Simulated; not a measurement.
**Hf$_{3}$Ga: densities and their changes**

Space group I4/mmm; the calculation finds a residual pressure of about −8 GPa at this fixed cell. The cell comes from a database of computed structures, not from a measurement.

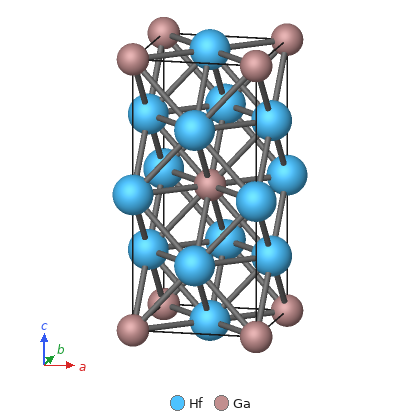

The conventional cell.

Input file:

```
crystal:
  lattice:
    - [4.205986, 0.0, 0.0]
    - [0.0, 4.205986, 0.0]
    - [-2.102993, -2.102993, 4.590391]
  atoms:
    - { symbol: Hf, position: [0.25, 0.75, 0.5] }
    - { symbol: Hf, position: [0.75, 0.25, 0.5] }
    - { symbol: Hf, position: [0.5, 0.5, 0.0] }
    - { symbol: Ga, position: [0.0, 0.0, 0.0] }
basis:
  ecutwfc: 420
  fft_grid_basis: typed
kpoints:
  mp_grid: { grid: [10, 10, 10] }
hamiltonian:
  xc: lda
  pseudopotentials: { kind: paw }
scf:
  occupations: { method: gaussian, width: 0.05 }
output:
  forces: true
  stress: true
  eigenvalues: true
  bader: true
  write_density: true
  volumetric_format: npy
  elf: true
```

Run with:

```sh
dft run input.yaml --threads 1 --pin off --max-ram 2560MiB --backend cpu --events-out ev --progress --plain --runs-dir out
```

The picture shows the conventional cell (a = 4.21 Å, b = 4.21 Å, c = 9.18 Å, α = 90.00°, β = 90.00°, γ = 90.00°).

Method: DFT LDA, scalar-relativistic, plane waves, PAW.

Core electrons are frozen (PAW), so the maps are meaningful between the atoms, not at the nuclei.

## 1. Bonding charge

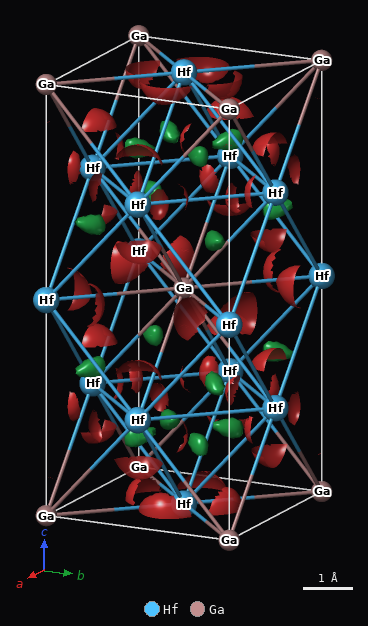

Deformation density (self-consistent density less superposed neutral spherical atoms): green surfaces at +0.04 and red ones at −0.04 e/Å³, in the conventional cell seen at an oblique angle (the regions close to the nuclei are left out). Cores are masked to 1.0 Å (Hf) and 0.8 Å (Ga).

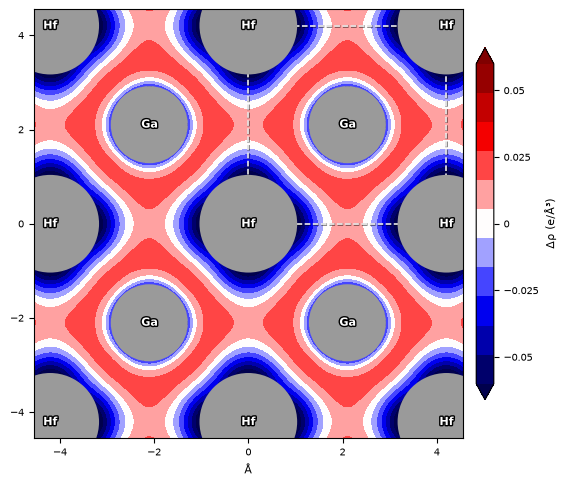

Also shown: a map on the (001) plane of the conventional cell, with grey discs over the atomic cores.

Describe the bonding charge.

Hf–Hf (2.97 Å): Δρ is +0.03 e/Å³ at the midpoint (this contact isn't in the plane drawn).
Ga–Hf (2.97 Å): Δρ is +0.010 e/Å³ at the midpoint.
Over the whole cell, outside the masked cores, the largest gain, 0.04 e/Å³, lies 1.7 Å from a hafnium nucleus, and the largest loss lies at the edge of the masked core of Hf.
The rearranged charge, half the integral of |Δρ|, is about 0.21 e an atom.

## 2. States by energy

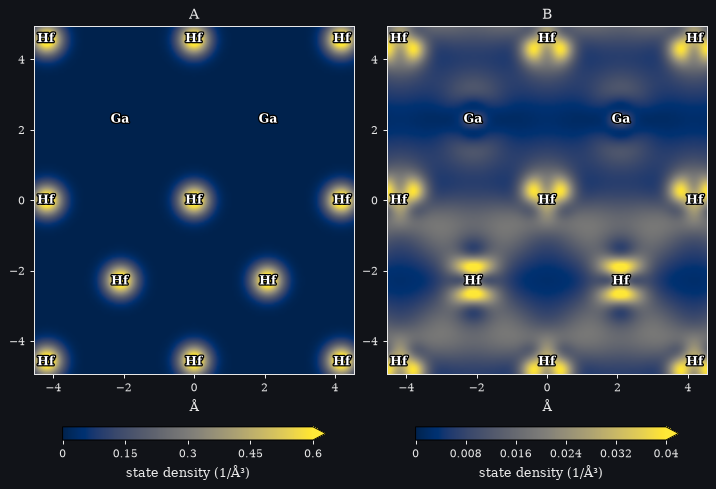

Hf$_{3}$Ga: densities of the states in two energy windows, on the (010) plane of the conventional cell.

The windows, about the Fermi level, are −11.88 to −11.52 eV and −0.25 to +0.25 eV. Which panel shows which?

Panel A: −11.88 to −11.52 eV, a separate group of bands, mainly Hf 4f (over 95 %).
Panel B: −0.25 to +0.25 eV, the states at the Fermi level, mainly Hf 5d (80 %) and Ga 4p (10 %).
The characters are Löwdin shares on a minimal set of atomic orbitals.

## 3. Change of volume

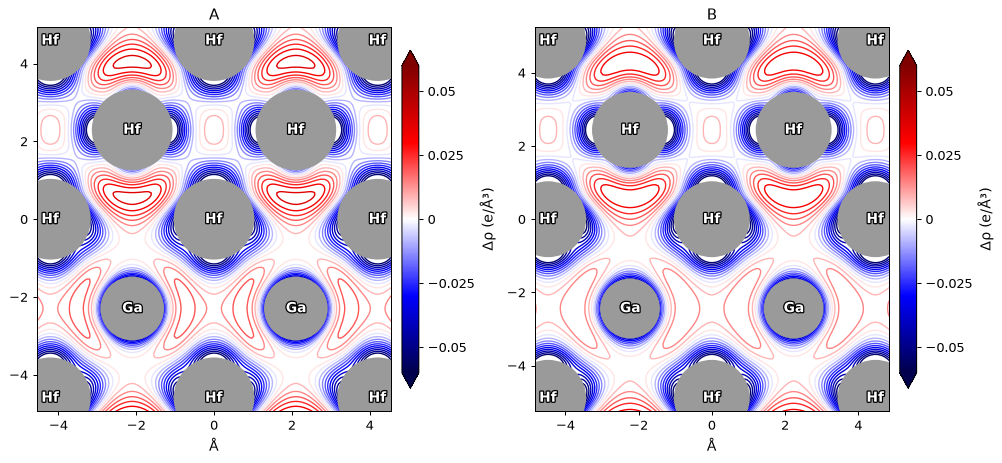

Hf$_{3}$Ga: deformation density on the (100) plane of the conventional cell at two volumes, with the same fractional coordinates and one colour scale. Grey discs cover the cores.

How do the two volumes compare, and how does the bonding charge respond?

B is the larger cell: B has 120 % of the volume of A.
The pressure is −8 GPa in A and −19 GPa in B.
The rearranged charge is 0.21 e an atom in A and 0.24 e in B.

## 4. Moving an atom

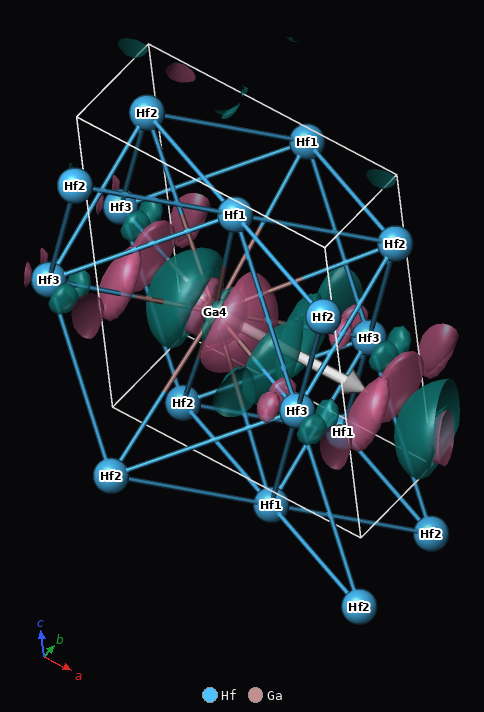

Ga4 was moved by 0.10 Å along [1 0 0] in the axes of the cell drawn (arrow, not to scale). Change of the density less the rigid motion of the neutral atom's own density: teal surfaces at +0.005 and pink ones at −0.005 e/Å³, in the cell of the calculation (origin moved) seen slightly off an axis.

How do the electrons respond beyond following the atom?

About 0.07 e is rearranged in the cell. Outside the cores the largest gain lies at the edge of the masked core of Ga, and the largest loss lies there too, on other sides.

What restoring force does the calculation give for this move?

The force on it changes by 0.45 eV/Å along the move, against it: a stiffness of about 4.5 eV/Å² for this sublattice shift.

## 5. Putting it together

The two pressures give a mean stiffness −ΔP/Δln V of about 62 GPa over this range, with the atoms held at their fractional positions.

Run times: 52 s (base cell), 36 s (state densities), 53 s (scaled cell) and 110 s (moved atom), on 1 thread of Arm Neoverse V2, with other jobs on the host.
